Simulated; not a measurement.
# How (Rb,Cs)F changes with temperature

How do cells made at different temperatures differ in energy, pressure, forces, levels, charges and cost?

Computed with an electronic-structure code: Kohn-Sham DFT, PBEsol, PAW (set soft_2). Every run is a single point, with the atoms held where the recipe put them (cutoff of the plane-wave runs 420 eV, gaussian smearing of 0.05 eV).

First member: 72 atoms (18 Rb, 18 Cs, 36 F) placed at random at 3.34 g/cm³, melted at 1800 K for 10 ps at fixed volume with the Lennard-Jones and Coulomb ion parameters for SPC/E (Joung and Cheatham, J. Phys. Chem. B 112, 9020 (2008)), full charges. Snapshot at the end of a hold of 20 ps at 760 K and fixed volume.

Last member: 72 atoms (18 Rb, 18 Cs, 36 F) placed at random at 3.03 g/cm³, melted at 1800 K for 10 ps at fixed volume with the Lennard-Jones and Coulomb ion parameters for SPC/E (Joung and Cheatham, J. Phys. Chem. B 112, 9020 (2008)), full charges. Snapshot at the end of a hold of 20 ps at 1080 K and fixed volume.

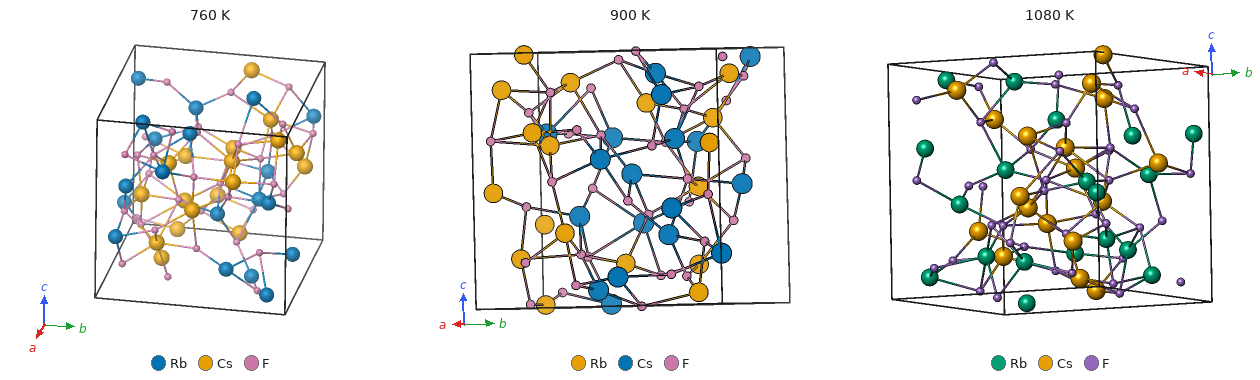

Three members of the series, labelled by temperature. Some periodic images of atoms are drawn too. Bonds to atoms that aren't drawn are left out.

The members:

| temperature (K) | reduced formula | atoms | valence electrons | k-mesh | basis | density (g/cm³) |
| --- | --- | --- | --- | --- | --- | --- |
| 760 | CsRbF2 | 72 | 576 | 1×1×1 | plane waves | 3.34 |
| 840 | CsRbF2 | 72 | 576 | 1×1×1 | plane waves | 3.26 |
| 900 | CsRbF2 | 72 | 576 | 1×1×1 | plane waves | 3.20 |
| 990 | CsRbF2 | 72 | 576 | 1×1×1 | plane waves | 3.12 |
| 1080 | CsRbF2 | 72 | 576 | 1×1×1 | plane waves | 3.03 |

Each cell is one sample from a classical run, so sample-to-sample scatter enters every column; pressures lack the kinetic term.

The input of the first member, without its atom lines; other members have their own cell and atoms, and may differ in mesh, basis and outputs:

```yaml
crystal:
  lattice:
    - [13.1917, 0.0, 0.0]
    - [0.0, 13.1917, 0.0]
    - [0.0, 0.0, 13.1917]
  atoms:
    [... 72 lines ...]
kpoints:
  mp_grid: { grid: [1, 1, 1] }
hamiltonian:
  xc: pbesol
scf:
  occupations: { method: gaussian, width: 0.05 }
output:
  forces: true
  stress: true
  populations: intrinsic
  dos:
    method: { smearing: { sigma: 0.15 } }
    de: 0.1
    projected: { site_lists: { Cs: [Cs], F: [F], Rb: [Rb] } }
  eigenvalues: true
  write_density: true
  write_potential: true
  volumetric_format: npy
```

Results; charges are mean intrinsic-atomic-orbital charges in e:

| temperature (K) | energy less the first member's (meV/atom) | pressure (GPa) | r.m.s. force (eV/Å) | gap (eV) | q(Cs) | q(F) | q(Rb) |
| --- | --- | --- | --- | --- | --- | --- | --- |
| 760 | 0.0 | -0.693 | 0.301 | 3.59 | +0.92 | -0.89 | +0.87 |
| 840 | 2.5 | -2.12 | 0.261 | 3.37 | +0.91 | -0.88 | +0.86 |
| 900 | 26.6 | -1.18 | 0.295 | 3.58 | +0.92 | -0.89 | +0.87 |
| 990 | 23.0 | -1.35 | 0.285 | 3.36 | +0.92 | -0.89 | +0.87 |
| 1080 | 79.2 | -0.828 | 0.388 | 3.22 | +0.92 | -0.90 | +0.87 |

The gap is that between the highest filled and lowest empty Kohn-Sham level on the run's k-points; tail or defect levels can set it.

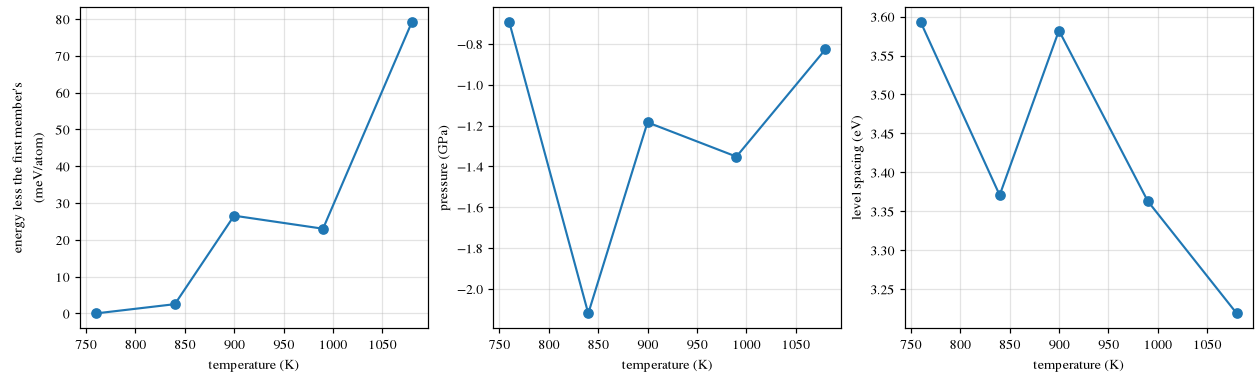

Results against temperature.

Cost on 8 threads of Arm Neoverse V2, shared host:

| temperature (K) | atoms | basis | k-mesh | SCF cycles | time | host memory (GiB) |
| --- | --- | --- | --- | --- | --- | --- |
| 760 | 72 | plane waves | 1×1×1 | 9 | 15 s | 2.6 |
| 840 | 72 | plane waves | 1×1×1 | 10 | 15 s | 2.7 |
| 900 | 72 | plane waves | 1×1×1 | 9 | 15 s | 2.7 |
| 990 | 72 | plane waves | 1×1×1 | 9 | 16 s | 2.8 |
| 1080 | 72 | plane waves | 1×1×1 | 9 | 15 s | 2.9 |

Times include the outputs that each run asked for, on hosts shared with other jobs.

**Reading.** The energy against the first member is lowest at 760 K (0.0 meV/atom) and highest at 1080 K (79.2 meV/atom), rising overall but not at every step; each member is a single configuration. The gap is lowest at 1080 K (3.22 eV) and highest at 760 K (3.59 eV), falling overall but not at every step; in single samples it varies with the configuration. The density spans 3.03 to 3.34 g/cm³, so the columns mix its effect with that of the temperature. The pressure is lowest at 840 K (-2.1 GPa) and highest at 760 K (-0.69 GPa), with no steady trend; the recipes set unlike densities, and the bond lengths of the classical model enter the pressure too. The r.m.s. force is lowest at 840 K (0.26 eV/Å) and highest at 1080 K (0.39 eV/Å), with no steady trend. The cells at 840 K partly crystallised in the classical run, so the series mixes kinds of structure.

**Limits.** The levels lack spin–orbit coupling, which is large for the heavy elements here. The starting topology of bonds comes from the classical model, and needn't be the one that DFT or experiment would give. The ion parameters were fitted for water, not for melts, so the starting structure of this cell may lie well off the real melt's. The coldest member lies under the melting points of the pure salts (RbF 1068 K and CsF 976 K), though mixtures near a eutectic melt much lower; whether it is supercooled wasn't checked. The cells aren't relaxed by DFT, which could reorder their energies.

[Logs are printed without paths, hosts, clocks, repeated set-up lines and the standing remarks that a program may print on its own settings, such as how far it seeks lower states.]

[Hosts, paths, dates, database ids (printed as entryN), source tags and the programs' standing remarks are cut or masked in the printed files.]
